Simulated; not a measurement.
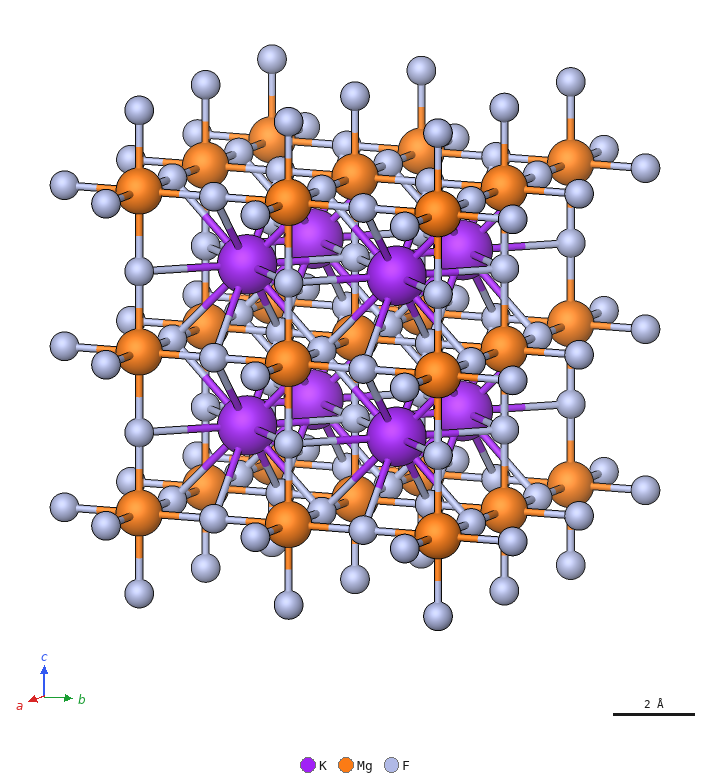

**Figure 1.** The structure (ball-and-stick view of the cell of the calculation, repeated 2 × 2 × 2, seen slightly off an axis; bonded neighbours outside the cell are drawn too).

**KMgF$_{3}$: single-point calculation**

- system: KMgF$_{3}$ (Pm-3m, 5 atoms in the cell)
- method: DFT PBE, scalar-relativistic, plane waves, PAW, no spin polarisation

The structure derives from a Materials Project entry. It belongs to a series of runs on one base structure; here: band edges sought over the zone.

### Input
```yaml
crystal:
  lattice:
    - [4.0538824298, 0.0, 0.0]
    - [0.0, 4.0538824298, 0.0]
    - [0.0, 0.0, 4.0538824298]
  atoms:
    - { symbol: K, position: [0.5, 0.5, 0.5] }
    - { symbol: Mg, position: [0.0, 0.0, 0.0] }
    - { symbol: F, position: [0.0, 0.5, 0.0] }
    - { symbol: F, position: [0.0, 0.0, 0.5] }
    - { symbol: F, position: [0.5, 0.0, 0.0] }
basis:
  ecutwfc: 420
  xc_grid: 2
kpoints:
  mp_grid: { grid: [6, 6, 6] }
  band_path: { path: [VBM, CBM], npoints: 2 }
hamiltonian:
  xc: pbe
scf:
  occupations: { method: gaussian, width: 0.02 }
output:
  forces: true
  stress: true
  eigenvalues: true
```

Command:
```bash
dft run input.yaml --threads 8 --pin off --max-ram 14336MiB --backend cpu --events-out ev --progress --plain --runs-dir out
```

### Output
```
Engine: dft, aarch64-unknown-linux-gnu
Pseudopotentials: kind: paw
Pseudopotential: K, paw, valence charge 9, recommended cutoff 420 eV (normal), K.paw
Pseudopotential: Mg, paw, valence charge 10, recommended cutoff 420 eV (normal), Mg.paw
Pseudopotential: F, paw, valence charge 7, recommended cutoff 420 eV (normal), F.paw
Functional definition: PBE
  parameter kappa = 0.804
  parameter beta = 0.06672455060314922
  exchange = pbe_x(kappa = kappa, mu = beta*pi^2/3)
  correlation = pbe_c(beta = beta)
Crystal: 5 atoms, lattice volume = 66.621 Å³
Basis set: ecut = 420 eV, 1309 PW (Γ), exchange–correlation on 60×60×60 points (8 copies of the dense FFT grid, shifted against one another)
Bands: 25, of which v1, the nominal top of the filled ones, is band 20 counted from 1 (19 counted from 0)
Symmetry: 48 space group operations
Space group: Pm-3m (ITA 221), of the structure as read, at distance tolerance 4.1e-5 Å
k-points: 20 of 216
Non-local potential: K, projectors of the file, l = 0: 3, l = 1: 2, l = 2: 2
Non-local potential: Mg, projectors of the file, l = 0: 3, l = 1: 2, l = 2: 1
Non-local potential: F, projectors of the file, l = 0: 2, l = 1: 2, l = 2: 1
PAW form: soft (Blöchl's): semilocal exchange-correlation on the pseudo side does not see the compensation charge
PAW one-centre angular grid: K, 110 points (default); XC on 64 Gauss nodes
PAW one-centre angular grid: Mg, 110 points (default); XC on 64 Gauss nodes
PAW one-centre angular grid: F, 110 points (default); XC on 64 Gauss nodes
Initial density: superposition of atomic densities (neutral atoms: chi_scale 0, normalization atom), corrected by the library's trained network
Initial wavefunctions: pseudopotential atomic-orbital guess
Functional: x = pbe(κ = 0.804, μ = 0.2195149727645171), c = pbe(β = 0.06672455060314922)
SCF iter   1: F=—  HF=-5894.736510 eV  |F-HF|=—  |Δ(HF+E_count)|=         —  Δρ=5.00e-4  dr2=5.26e-5  ethr=1.77e-3  ⟨swp⟩=6.3  Hψ=2397  notcnv=0
preconditioner: auto → Resta (q_TF=auto, 2.506 Å⁻¹)  ε∞=2.8  [insulator: Δε(μ)=6.954 eV  Ē_g=18.943 eV  σ=0.020 eV  W_gap=1.00  n_scr=18 (ndim 8)  ℏωp=25.7 eV  f_vac=0.038  D(μ)=0.00/eV (n_scr^D=0)  ε∞_Penn≈2.8]
SCF iter   2: F=—  HF=-5894.737267 eV  |F-HF|=—  |Δ(HF+E_count)|=   7.57e-4  Δρ=2.87e-4  dr2=2.74e-5  ethr=1.32e-7  ⟨swp⟩=3.0  Hψ=1357  notcnv=0  defer=8
SCF iter   3: F=—  HF=-5894.737376 eV  |F-HF|=—  |Δ(HF+E_count)|=   1.09e-4  Δρ=1.25e-4  dr2=6.57e-6  ethr=6.85e-8  ⟨swp⟩=2.0  Hψ=878  notcnv=0  defer=11
SCF iter   4: F=—  HF=-5894.737396 eV  |F-HF|=—  |Δ(HF+E_count)|=   2.01e-5  Δρ=4.14e-5  dr2=1.14e-6  ethr=1.64e-8  ⟨swp⟩=2.0  Hψ=780  notcnv=0  defer=11
SCF iter   5: F=—  HF=-5894.737397 eV  |F-HF|=—  |Δ(HF+E_count)|=   1.41e-6  Δρ=3.31e-5  dr2=3.77e-7  ethr=2.85e-9  ⟨swp⟩=2.0  Hψ=780  notcnv=0  defer=11
SCF iter   6: F=-5894.737397 eV  HF=-5894.737397 eV  |F-HF|=3.24e-9  |Δ(HF+E_count)|=   2.33e-7  Δρ=1.97e-6  dr2=9.62e-10  ethr=2.50e-10  ⟨swp⟩=6.0  Hψ=2437  notcnv=0
SCF 1 converged in 6 iterations: F = -5894.737397 eV  dr2 = 9.62e-10
  greatest PAW one-centre occupation: 1.000 electrons in one spin orbital (limit 2), on the Mg atom at site 1 (counted from 0), in its partial waves of l = 0
```

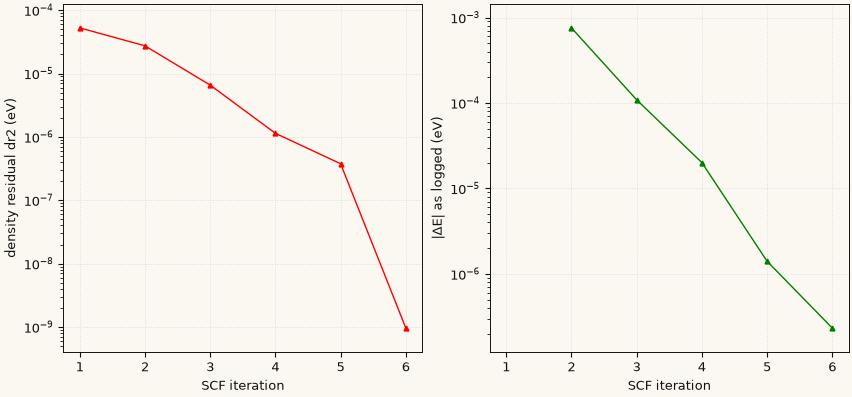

**Figure 2.** Convergence of the self-consistent field: density residual dr2 and size of the energy change against the SCF iteration. The residual falls at every step.

```
NSCF: frozen V_eff on 20 k-points
NSCF: frozen V_eff on 20 k-points
NSCF: frozen V_eff on 20 k-points
NSCF: frozen V_eff on 17 k-points
NSCF: frozen V_eff on 6 k-points
NSCF: frozen V_eff on 6 k-points
NSCF: frozen V_eff on 6 k-points
NSCF: frozen V_eff on 3 k-points
NSCF: frozen V_eff on 3 k-points
NSCF: frozen V_eff on 3 k-points
SCF converged after 6 iterations
Free energy (F): -5894.737397 eV
Harris-Foulkes:  -5894.737397 eV  (|F-HF|=3.24e-9)
Internal energy: -5894.737397 eV  (E = F + TS)
E sigma→0 (E₀):  -5894.737397 eV
Fermi energy:    5.863364 eV
--- Per-component energies (eV) ---
  E_band       = -519.777423
  E_kinetic    = 954.701065
  E_local      = -3802.946292  (includes V_loc(G=0)·N_el)
  E_nonlocal   = 327.681380
  E_hartree    = 1384.585461
  E_xc         = -406.638606
  E_vxc        = -513.095608  (∫ρ·V_xc dr)
  E_paw        = -1676.130245  (= ΣΔE_a)
  E_vpaw       = -255.295651  (= ΣTr[D̂ρ^β])
  E_aug_tail   = 0.006324  (compensation charges beyond the density's cutoff)
  E_ewald      = -2675.996484
  E_smearing   = -0.000000  (= −TS)
  E_closure    = 0.000000  (closes the sum)
  Σ components = -5894.737397   (vs F -5894.737397, Δ=0.00e0)
--- Forces (eV/Å), atoms counted from 1 ---
  atom   1  K      0.00000000    -0.00000000    -0.00000000
  atom   2  Mg    -0.00000000     0.00000000     0.00000000
  atom   3  F      0.00000000    -0.00000000    -0.00000000
  atom   4  F      0.00000000     0.00000000    -0.00000000
  atom   5  F     -0.00000000    -0.00000000    -0.00000000
  max |Σ_I F_I| component: 5.42e-29 eV/Å
--- Stress (GPa, compression-positive) ---
        0.020435      -0.000000       0.000000
        0.000000       0.020435       0.000000
        0.000000       0.000000       0.020435
  P = ⅓ Tr σ = 0.0204 GPa (0.204 kbar)
--- Band table (eV; the first three rows and the last of 20) ---
  k-point 0: bands = ["-68.6368", "-35.3972", "-35.3972", "-35.3972", "-23.3645", "-17.5985", "-17.0121", "-17.0121", "-6.8497", "-6.8497", "-6.8497", "0.0884", "0.0884", "0.0884", "1.8062", "1.8062", "1.8062", "2.0637", "2.0637", "2.0637", "9.3442", "12.3988", "12.3988", "14.4647", "14.4647"]
  k-point 1: bands = ["-68.6368", "-35.3986", "-35.3972", "-35.3972", "-23.3592", "-17.5688", "-17.0418", "-17.0104", "-6.8493", "-6.8388", "-6.8388", "0.1085", "0.1206", "0.1206", "1.7500", "1.7548", "1.7548", "1.8241", "2.0162", "2.0162", "9.8091", "12.6257", "12.6526", "14.5780", "14.5780"]
  k-point 2: bands = ["-68.6368", "-35.4012", "-35.3971", "-35.3971", "-23.3487", "-17.4977", "-17.1126", "-17.0068", "-6.8486", "-6.8169", "-6.8169", "0.1919", "0.1919", "0.1992", "1.3283", "1.6403", "1.6416", "1.6416", "1.9270", "1.9270", "10.9568", "12.9662", "13.1063", "14.8053", "14.8053"]
  k-point 19: bands = ["-68.6367", "-35.4023", "-35.4023", "-35.4023", "-23.3174", "-17.1578", "-17.1578", "-17.1578", "-7.0038", "-7.0038", "-7.0038", "-1.3250", "0.8002", "0.8002", "0.8002", "1.3157", "1.3157", "2.3824", "2.3824", "2.3824", "12.6440", "12.6440", "12.6440", "15.9684", "16.1240"]
```

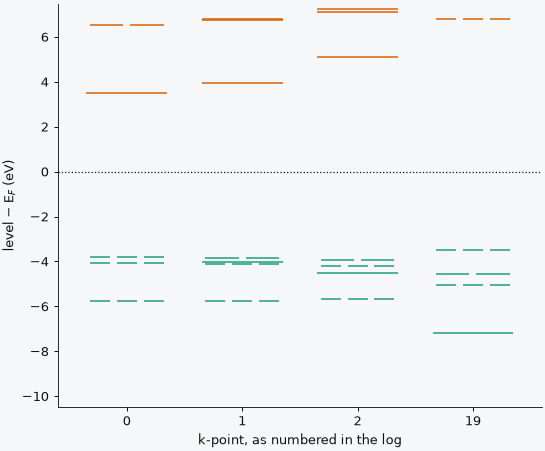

**Figure 3.** Kohn–Sham levels near the Fermi level (dotted) at the few k-points that the log prints; levels within 0.02 eV of each other stand side by side. Among these points the highest filled and lowest empty levels are 6.96 eV apart, which is the gap on the mesh.

### Summary

```json
{"quantity": "outcome", "value": "converged"}
{"quantity": "space group (tolerance 0.01 Å)", "value": "Pm-3m (221)"}
{"quantity": "electrons treated", "value": "40"}
{"quantity": "free energy", "value": "−5894.7374 eV"}
{"quantity": "Fermi energy", "value": "5.863 eV"}
{"quantity": "gap on the k-point mesh", "value": "6.96 eV"}
{"quantity": "gap on the band path", "value": "6.96 eV"}
{"quantity": "pressure", "value": "0.02 GPa"}
{"quantity": "largest force (length of the vector)", "value": "under 0.001 eV/Å"}
{"quantity": "hardware", "value": "8 threads of Arm Neoverse N1, 98 GiB of memory available, shared host"}
{"quantity": "wall time", "value": "2.2 s (CPU time 11 s)"}
{"quantity": "peak memory", "value": "0.38 GiB"}
```
